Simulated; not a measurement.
# Polarisability and absorbance of two-dimensional SiSeS (model structure), part 2 of 2

A sheet has no bulk dielectric constant, so the results for SiSeS (model structure) are given per area. The structure is a model built here, which may or may not match a known phase.

DFT, PBE, plane-wave PAW, default files, scalar-relativistic, independent-particle optical response without local fields.

So far: The structure; Relaxation.

## Step 3: Ground state and bands

The self-consistent density comes first; it also tells whether there is a gap, which decides the occupations and the need for a Drude term.

This step: DFT, PBE, plane-wave PAW, default files, scalar-relativistic, ground state.

Contents of input.yaml:

```yaml
crystal:
  lattice:
    - [3.4065687497, 5.6e-09, 0.0]
    - [-1.7032843797, 2.9501750741, 0.0]
    - [0.0, 0.0, 29.4501804284]
  atoms:
    - { symbol: Se, position: [0.0, 0.0, 0.3701054386] }
    - { symbol: S, position: [0.6666666667, 0.3333333333, 0.2764358122] }
    - { symbol: Si, position: [0.3333333333, 0.6666666667, 0.3206819484] }
  periodic: [true, true, false]
kpoints:
  mp_grid: { grid: [9, 9, 1] }
  band_path:
    path:
      - [0.0, 0.0, 0.0]
      - [0.5, 0.0, 0.0]
      - [0.33333333, 0.33333333, 0.0]
      - [0.0, 0.0, 0.0]
    npoints: 20
scf:
  occupations: { method: fermi_dirac, width: 0.05 }
  n_extra_bands: 7
hamiltonian:
  xc: pbe
  pseudopotentials: { kind: paw }
output:
  forces: true
  stress: true
  populations: true
  write_bands: true
```

Started as:

```
$ dft run input.yaml --threads 4 --pin off --max-ram 8192MiB --backend cpu --events-out ev --progress --plain --runs-dir out
```

Numbers of over 12 decimals in the logs are rounded to 6 here.

The log of the run:

```text
[...]
Crystal: 3 atoms, lattice volume = 295.974 Å³
Basis set: ecut = 420 eV, 5799 PW (Γ), exchange–correlation on 48×48×400 points (8 copies of the dense FFT grid, shifted against one another)
Bands: 20, of which v1, the nominal top of the filled ones, is band 13 counted from 1 (12 counted from 0)
Symmetry: 6 space group operations
[...]
k-points: 12 of 81 (time reversal used)
[...]
SCF iter   1: F=—  HF=-7008.198895 eV  |F-HF|=—  |Δ(HF+E_count)|=         —  Δρ=1.23e-3  dr2=2.72e-2  ethr=1.77e-3  ⟨swp⟩=13.3  Hψ=2149  notcnv=0  defer=6
[...]
SCF iter   8: F=-7008.196768 eV  HF=-7008.196768 eV  |F-HF|=1.79e-9  |Δ(HF+E_count)|=   1.76e-7  Δρ=7.70e-7  dr2=9.16e-10  ethr=2.16e-10  ⟨swp⟩=9.8  Hψ=1163  notcnv=0
SCF 1 converged in 8 iterations: F = -7008.196768 eV  dr2 = 9.16e-10
[...]
NSCF: frozen V_eff on 61 k-points
SCF converged after 8 iterations
an eigenvalue changed by more than its tolerance at an iteration that met the thresholds in force, so the SCF went on 1 time: the last check found none over its tolerance
Free energy (F): -7008.196768 eV
[...]
Internal energy: -7008.196702 eV  (E = F + TS)
E sigma→0 (E₀):  -7008.196735 eV
Entropy (-TS):   -0.000066 eV (-0.022 meV/atom)
Fermi energy:    -5.451569 eV
[...]
--- Forces (eV/Å), atoms counted from 1 ---
  atom   1  Se     0.00000000    -0.00000000    -0.00094510
  atom   2  S      0.00000000     0.00000000     0.00184112
  atom   3  Si     0.00000000    -0.00000000    -0.00089969
  max |Σ_I F_I| component: 3.67e-6 eV/Å
--- 2D stress c σ (N/m, compression-positive) ---
       -0.009392      -0.000000      -0.000000
        0.000000      -0.009392       0.000000
        0.000000       0.000000       0.000000
  P = ½ c Tr σ = -0.0094 N/m
--- Band table (eV; the first three rows and the last of 12) ---
  k-point 0: bands = [... 9 lower, -7.0513, -7.0513, -5.8786, -5.8786, -3.2261, -1.9629, -1.3085, -1.3085, ... 3 higher]
  k-point 1: bands = [... 9 lower, -7.4637, -7.2480, -6.7929, -5.8390, -2.6915, -1.6416, -0.9897, -0.9067, ... 3 higher]
  k-point 2: bands = [... 9 lower, -8.2302, -8.1596, -7.0883, -6.0234, -3.4455, -1.1329, -0.2452, -0.1505, ... 3 higher]
  k-point 11: bands = [... 9 lower, -10.6493, -10.3391, -7.2689, -7.0684, -3.4983, -0.1191, 0.0691, 1.0407, ... 3 higher]
  the weakly bound empty levels are not read free of the cell's end (no_gap_told)
--- Löwdin populations: 3 sites ---
  site symbol       q [e]
     0     Se     16.1315
     1      S      6.1904
     2     Si      3.4668
  spilling = 0.008129 (of n_electrons = 26.000000)
```

It took 7.1 s on 4 threads of Intel Xeon Platinum 8259CL at 2.50GHz (Skylake/Cascade Lake), shared host; peak memory 0.67 GiB.

This step gave:

| Property | Result |
| --- | --- |
| free energy | -7008.1968 eV |
| Fermi energy | -5.452 eV |
| gap by band count | 0.7667 eV |
| electrons | 26 |
| symmetry operations | 6 |
| gap on the path | 0.6801 eV |
| least direct gap on the path | 1.410 eV |

There is a gap, 0.68 eV on the path, so no carriers' term is needed.

Electronic bands along the path, in eV, zero at the Fermi level; v1 is the highest filled band, c1 the lowest empty one:

| point | v4 | v3 | v2 | v1 | c1 | c2 | c3 | c4 |
| --- | --- | --- | --- | --- | --- | --- | --- | --- |
| Γ | -1.60 | -1.60 | -0.43 | -0.43 | 2.23 | 3.49 | 4.14 | 4.14 |
| M | -3.61 | -3.27 | -1.68 | -1.11 | 0.29 | 4.00 | 4.63 | 5.45 |
| K | -5.20 | -4.89 | -1.82 | -1.62 | 1.95 | 5.33 | 5.52 | 6.49 |
| Γ | -1.60 | -1.60 | -0.43 | -0.43 | 2.23 | 3.49 | 4.14 | 4.14 |

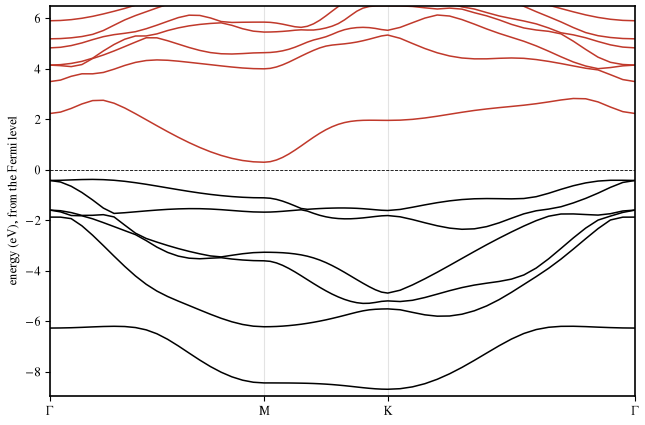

Electronic bands along the path; lines of filled and empty bands in two colours.

## Step 4: Spectrum

With the density converged, the vertical transitions are summed over the zone.

This step: DFT, PBE, plane-wave PAW, default files, scalar-relativistic, independent-particle optical response without local fields.

input.yaml, the sections that differ from step 3:

```yaml
kpoints:
  mp_grid: { grid: [9, 9, 1] }
scf:
  occupations: { method: fixed }
output:
  optics:
    e_range: [0, 15]
    de: 0.05
    sigma: 0.1
    nscf_kmesh: { grid: [18, 18, 1] }
    bands: { spectra_wanted_up_to: 15 }
# crystal, hamiltonian: as in step 3
```

The log of the run:

```text
[...]
Crystal: 3 atoms, lattice volume = 295.974 Å³
Basis set: ecut = 420 eV, 5799 PW (Γ)
Bands: 17, of which v1, the nominal top of the filled ones, is band 13 counted from 1 (12 counted from 0)
Symmetry: 6 space group operations
[...]
k-points: 12 of 81 (time reversal used)
[...]
SCF iter   1: F=—  HF=-7008.198809 eV  |F-HF|=—  |Δ(HF+E_count)|=         —  Δρ=1.21e-3  dr2=2.67e-2  ethr=1.77e-3  ⟨swp⟩=8.2  Hψ=1346  notcnv=0  defer=23
[...]
SCF iter  11: F=-7008.196822 eV  HF=-7008.196822 eV  |F-HF|=1.91e-11  |Δ(HF+E_count)|=  2.82e-11  Δρ=1.99e-8  dr2=8.12e-13  ethr=1.00e-12  ⟨swp⟩=2.8  Hψ=492  notcnv=0
SCF 1 converged in 11 iterations: F = -7008.196822 eV  dr2 = 8.12e-13
[...]
output.optics: what the bands over the 64 summed would add to eps1, eps2 and the energy-loss function is held between a lower and an upper bound (5 Lanczos steps). eps1, eps2 and their loss function (loss_summed_bands) are given on every row as the summed bands alone make them. Along an axis, on a row where the two bounds hold the loss function to about 1 % of the greater of itself and 0.5 % of |1/eps|, its cell (loss_completed) is given, with the completed eps1 and eps2 that it is formed of (a cell that is left empty reads nan in the table and null in the record). The two bounds hold it so along every axis on all 301 rows up to 15.000 eV. [rest of the remark cut]
SCF converged after 11 iterations
Free energy (F): -7008.196822 eV
[...]
Internal energy: -7008.196822 eV  (E = F + TS)
E sigma→0 (E₀):  -7008.196822 eV
Fermi energy:    -5.838856 eV
[...]
--- Band table (eV; the first three rows and the last of 12) ---
  k-point 0: bands = [... 9 lower, -7.0512, -7.0512, -5.8785, -5.8785, -3.2260, -1.9628, -1.3084, -1.3084]
  k-point 1: bands = [... 9 lower, -7.4637, -7.2479, -6.7928, -5.8389, -2.6914, -1.6413 (-1.6413°), -0.9896, -0.9064]
  k-point 2: bands = [... 9 lower, -8.2301, -8.1596, -7.0883, -6.0233, -3.4454, -1.1326 (-1.1326°), -0.2451, -0.1499]
  k-point 11: bands = [... 9 lower, -10.6492, -10.3391, -7.2688, -7.0683, -3.4983, -0.1190, 0.0692, 1.0408]
  ° read free of the cell's end (the report's vacuum.weakly_bound_levels)
```

Run time: 45 s. Hardware: 4 threads; peak memory 1.4 GiB; 2.9 min of CPU time.

This step gave:

```
static polarisability along x                         : 4.393 Å
onset (0.5 % absorbance, or the direct gap if higher) : 1.420 eV
strongest absorbance peak                             : 5.161 eV
peak absorbance                                       : 25.53 %
least direct gap on the mesh                          : 1.410 eV
bands summed                                          : 64
spectra valid up to                                   : 21.47 eV
program's estimate of the k-sum error in Im epsilon   : 0.04 %
electrons in the f-sum                                : 14.57
```

The absorbance of the free sheet, E ∥ x or y has structure finer than the step of the table below, so its rows give means over 1 eV, whole bins alone (the curve runs from 0 to 15 eV). Peaks (eV: height): 4.5: 22.8, 5.2: 25.5, 5.8: 24.2.

The absorbance of the free sheet, E ∥ x or y by photon energy; means over each step:

| photon energy (eV) | absorbance of the free sheet, E ∥ x or y (%) |
| --- | --- |
| 1 | 0.0848 |
| 2 | 1.30 |
| 3 | 2.97 |
| 4 | 12.7 |
| 5 | 19.7 |
| 6 | 21.0 |
| 7 | 16.3 |
| 8 | 12.8 |
| 9 | 8.57 |
| 10 | 6.03 |
| 11 | 4.37 |
| 12 | 4.33 |
| 13 | 4.03 |
| 14 | 3.67 |

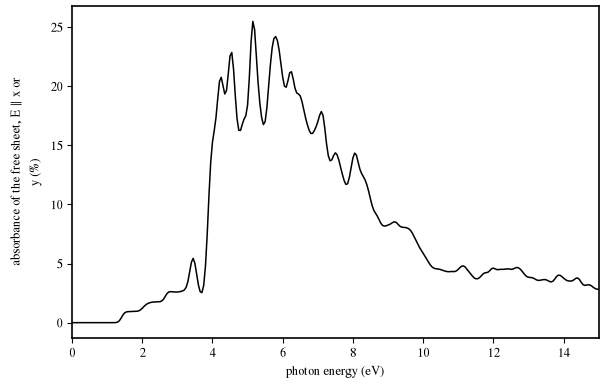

Absorbance of the free sheet, E ∥ x or y against photon energy.

The Im polarisability per area, E ∥ x or y has structure finer than the step of the table below, so its rows give means over 1 eV, whole bins alone (the curve runs from 0 to 15 eV). Peaks (eV: height): 3.5: 2.63, 4.5: 10.5, 5.2: 10.8, 5.8: 8.87.

Table of Im polarisability per area, E ∥ x or y by photon energy; means over each step:

| photon energy (eV) | Im polarisability per area, E ∥ x or y (Å) |
| --- | --- |
| 1 | 0.0936 |
| 2 | 1.02 |
| 3 | 1.58 |
| 4 | 5.95 |
| 5 | 7.91 |
| 6 | 7.17 |
| 7 | 4.46 |
| 8 | 2.92 |
| 9 | 1.65 |
| 10 | 1.02 |
| 11 | 0.655 |
| 12 | 0.594 |
| 13 | 0.510 |
| 14 | 0.429 |

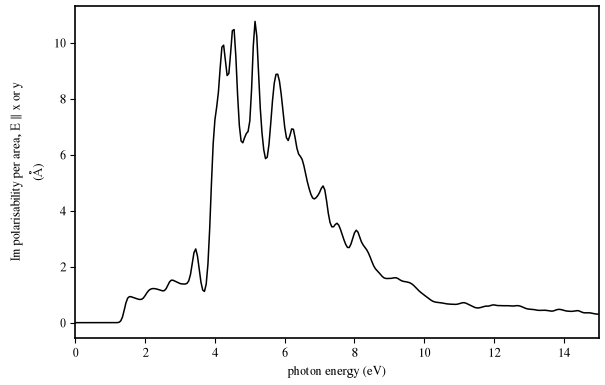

Im polarisability per area, E ∥ x or y, plotted against photon energy.

Table of Re polarisability per area, E ∥ x or y by photon energy:

| photon energy (eV) | Re polarisability per area, E ∥ x or y (Å) |
| --- | --- |
| 0 | 4.39 |
| 2 | 5.28 |
| 4 | 9.81 |
| 6 | -1.94 |
| 8 | -2.17 |
| 10 | -2.09 |
| 12 | -1.13 |
| 14 | -0.952 |

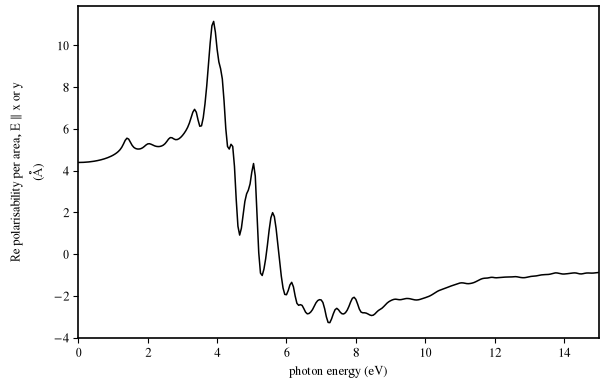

Re polarisability per area, E ∥ x or y against photon energy.

## Step 5: Static response with local fields

Perturbation theory gives the static response with local fields and the functional's kernel, and it needs no empty bands.

This step: DFT, PBE, plane-wave PAW, default files, scalar-relativistic, static field response by perturbation theory with local fields.

input.yaml: that of step 4 with these lines changed.

```diff
@@ -17,8 +17,2 @@
   pseudopotentials: { kind: paw }
-output:
-  optics:
-    e_range: [0, 15]
-    de: 0.05
-    sigma: 0.1
-    nscf_kmesh: { grid: [18, 18, 1] }
-    bands: { spectra_wanted_up_to: 15 }
+dielectric: {}
```

The log of the run:

```text
[...]
Crystal: 3 atoms, lattice volume = 295.974 Å³
Basis set: ecut = 420 eV, 5799 PW (Γ), exchange–correlation on 48×48×400 points (8 copies of the dense FFT grid, shifted against one another)
Bands: 17, of which v1, the nominal top of the filled ones, is band 13 counted from 1 (12 counted from 0)
Symmetry: 6 space group operations
k-points: 25 of 81 (irreducible under 2 space group operations, time reversal used)
[...]
SCF iter   1: F=—  HF=-7008.198601 eV  |F-HF|=—  |Δ(HF+E_count)|=         —  Δρ=1.21e-3  dr2=2.68e-2  ethr=1.77e-3  ⟨swp⟩=8.5  Hψ=2880  notcnv=0  defer=48
[...]
SCF iter  10: F=-7008.196760 eV  HF=-7008.196760 eV  |F-HF|=4.27e-11  |Δ(HF+E_count)|=  6.30e-10  Δρ=3.77e-8  dr2=9.13e-12  ethr=1.00e-12  ⟨swp⟩=16.4  Hψ=2925  notcnv=0
SCF 1 converged in 10 iterations: F = -7008.196760 eV  dr2 = 9.13e-12
[...]
DFPT response loops at Γ: preconditioner auto → none (the input reference at scf.mixing.eps_inf says where Resta's filter doesn't serve); β = 0.50; Broyden in place of MSR1
── the response to a field inside a basis, on 12×12×1 k-points: an SCF that follows is theirs, and a resumed run solves both again ──
Bands: 14, of which v1, the nominal top of the filled ones, is band 13 counted from 1 (12 counted from 0)
k-points: 42 of 144 (irreducible under 2 space group operations, time reversal used)
[...]
Eigensolver: Dense (42 Hₖ)
SCF iter   1: F=—  HF=-7008.194785 eV  |F-HF|=—  |Δ(HF+E_count)|=         —  Δρ=4.71e-5  dr2=3.80e-6  ethr=1.00e-1
[...]
SCF iter   4: F=-7008.194787 eV  HF=-7008.194787 eV  |F-HF|=5.65e-8  |Δ(HF+E_count)|=   4.54e-7  Δρ=7.48e-6  dr2=6.93e-8  ethr=1.46e-8
SCF 1 converged in 4 iterations: F = -7008.194787 eV  dr2 = 6.93e-8
[...]
SCF converged after 10 iterations
Free energy (F): -7008.196760 eV
[...]
Internal energy: -7008.196760 eV  (E = F + TS)
E sigma→0 (E₀):  -7008.196760 eV
Fermi energy:    -5.838958 eV
[...]
--- Band table (eV; the first three rows and the last of 25) ---
  k-point 0: bands = [... 9 lower, -7.0513, -7.0513, -5.8786, -5.8786, -3.2262, -1.9629, -1.3085, -1.3085]
  k-point 1: bands = [... 9 lower, -7.4638, -7.2480, -6.7929, -5.8390, -2.6915, -1.6416 (-1.6416°), -0.9897, -0.9067]
  k-point 2: bands = [... 9 lower, -8.2302, -8.1597, -7.0884, -6.0234, -3.4455, -1.1330 (-1.1330°), -0.2452, -0.1506]
  k-point 24: bands = [... 9 lower, -10.0525, -8.7838, -7.8089, -6.6123, -3.1287, -1.0551, 0.3757, 0.8107]
  ° read free of the cell's end (the report's vacuum.weakly_bound_levels)
--- Dielectric response (ions clamped): 3 representative field directions + reference, inside a basis on a mesh of 144 k-points (Σ response iterations 18) ---
  ε∞ (high-frequency dielectric tensor):
        2.733028     0.000000     0.000000
        0.000000     2.733028    -0.000000
        0.000000    -0.000000     1.164089
  α∞ (the layer's polarisability for a field applied outside it; Å, Gaussian; ε∞ is over the cell's 29.450 Å):
        4.061473     0.000000     0.000000
        0.000000     4.061473    -0.000000
        0.000000    -0.000000     0.384553
  Born effective charges Z* (e; rows j = field, columns β = displacement):
    site 0:
        -2.14527   -0.00000   -0.00000
        -0.00000   -2.14527    0.00000
        -0.00000   -0.00000   -0.11885
    site 1:
        -2.15399   -0.00000   -0.00000
        -0.00000   -2.15399    0.00000
        -0.00000    0.00000   -0.15050
    site 2:
         4.29926    0.00000    0.00000
         0.00000    4.29926   -0.00000
         0.00000    0.00000    0.26935
  Z* charge neutrality: 5.362e-3 e pre-enforcement
  solved inside a basis spanned on kpoints, on 12×12×1 k-points, its susceptibility summed on 16×16×1: ε∞ is read to err by 1.0e-2, Z* by 4.0e-2 e (field_mesh: kpoints solves on kpoints); Z* is corrected for what the basis lacks
```

The job ended after 44 s (4 threads; peak memory 1.1 GiB).

This step gave:

```
static polarisability along x : 4.061 Å
```

Polarisability per area with local fields (Å):

```
4.06 0.00 0.00
0.00 4.06 0.00
0.00 0.00 0.38
```

Diagonal elements. Born, by row:

| atom | Z*xx (e) | Z*yy (e) | Z*zz (e) |
| --- | --- | --- | --- |
| Se1 | -2.145 | -2.145 | -0.119 |
| S2 | -2.154 | -2.154 | -0.151 |
| Si3 | 4.299 | 4.299 | 0.269 |

The principal values of the polarisability per area with local fields are 0.38, 4.06 and 4.06 Å.

## Step 6: What came out

| Quantity | Value |
| --- | --- |
| gap on the path | 0.680 eV |
| least direct gap on the path | 1.41 eV |
| static polarisability along x | 4.39 Å |
| onset (0.5 % absorbance, or the direct gap if higher) | 1.42 eV |
| strongest absorbance peak | 5.16 eV |
| peak absorbance | 25.5 % |
| static polarisability along x (static response with local fields) | 4.06 Å |

In words: At this level (PBE, independent particles) the SiSeS sheet has a static in-plane polarisability of 4.39 Å (4.06 Å with local fields) and absorbs 1.7 % of green light at normal incidence. The gap is indirect (0.68 eV), so absorption without phonons can begin only at the direct gap of 1.41 eV. In the base run the highest peak of the absorbance is 25.5 % of normally incident light, at 5.16 eV (E ∥ x, up to 15 eV). With local fields and the functional's kernel the static response is 4.06 against 4.39 for independent particles (-8 %). In the base spectrum excitons and phonon-assisted transitions are missing, and so are local fields; PBE gaps are as a rule too small, which pulls the onset down and the polarisability up. In the base run ε includes the program's bounded estimate of what the bands above those summed add. In the base run the cell is 29.5 Å high, and the in-plane polarisability is (ε − 1) times that height over 4π; a run in another cell uses its own height.

[Logs are printed without paths, hosts, clocks, repeated set-up lines and the standing remarks that a program may print on its own settings, such as how far it seeks lower states.]

[Hosts, paths, dates, database ids (printed as entryN), source tags and the programs' standing remarks are cut or masked in the printed files.]
